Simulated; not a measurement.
## Run report: LiBSiH4O, single-point calculation

System: LiBSiH4O.
Method: RKS PBE-D4/def2-TZVPP.

The geometry comes from this level: PBE0-D4/def2-TZVP.

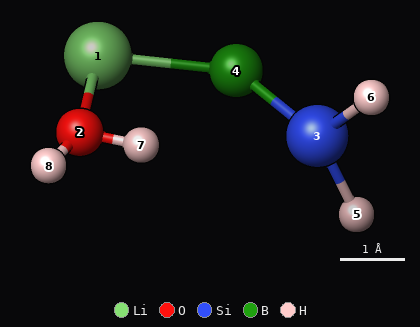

The structure (ball-and-stick view, seen at a tilt; atoms are numbered from 1 in the order of the input). Sticks mark near contacts.

**Input**
```yaml
crystal:
  periodic: [false, false, false]
  atoms:
    - {symbol: Li, position_ang: [-1.825038, -1.429779, -0.188830]}
    - {symbol: O, position_ang: [-0.149551, -1.773144, -0.915954]}
    - {symbol: Si, position_ang: [0.288549, 1.555558, 0.762518]}
    - {symbol: B, position_ang: [-1.283172, 0.494212, 0.689579]}
    - {symbol: H, position_ang: [0.465352, 2.757383, -0.102586]}
    - {symbol: H, position_ang: [1.139742, 1.617714, 1.985435]}
    - {symbol: H, position_ang: [0.223610, -0.923847, -0.572634]}
    - {symbol: H, position_ang: [0.529758, -2.244211, -1.401786]}
basis:
  gaussian: {orbitals: def2-TZVPP}
hamiltonian: {xc: pbe, dispersion: d4}
```

Command:
```bash
dft run in.yaml --threads 2 --pin off --events-out ev --progress --plain --max-ram 4352MiB
```

**The program's output**
```
Functional definition: PBE
  name "PBE"
  cite "Perdew, Burke & Ernzerhof, Phys. Rev. Lett. 77, 3865 (1996) doi:10.1103/PhysRevLett.77.3865"
  parent pbe
  parameter kappa = 0.804
  parameter beta = 0.06672455060314922
  exchange = pbe_x(kappa = kappa, mu = beta*pi^2/3)
  correlation = pbe_c(beta = beta)
989 factors; their error is unknown
mean field evaluation 1: about -10851.6070 eV, gradient 6.7e1 eV
mean field evaluation 2: about -10811.8210 eV, gradient 1.4e2 eV
mean field evaluation 4: about -10860.0422 eV, gradient 1.6e1 eV
mean field evaluation 8: about -10861.1953 eV, gradient 3.5e-2 eV
mean field evaluation 16: about -10861.1737 eV, gradient 6.6e-5 eV
mean field -10861.17366942 eV, -399.1407703832 hartree, gradient 6.6e-5 eV, S^2 0.000000; 1 other end points of the search recorded, 0 dependent functions left out
reference -10861.17372694 eV, -399.1407724970 hartree; 17, 17 occupied and 162, 162 virtual orbitals, 989 factors
Total energy: -10861.31714625 eV, -399.1460430595 hartree
```

**Key numbers**

```json
{"quantity": "outcome", "value": "converged"}
{"quantity": "total energy", "value": "−10861.3171 eV"}
{"quantity": "mean-field energy", "value": "−10861.1737 eV"}
{"quantity": "dispersion energy", "value": "−0.1434 eV"}
{"quantity": "SCF solution under orbital rotations", "value": "stable"}
{"quantity": "hardware", "value": "2 threads of Arm Neoverse V2, 23 GiB of memory available, shared host"}
{"quantity": "wall time", "value": "2.3 s (CPU time 4.2 s)"}
{"quantity": "peak memory", "value": "0.17 GiB"}
```
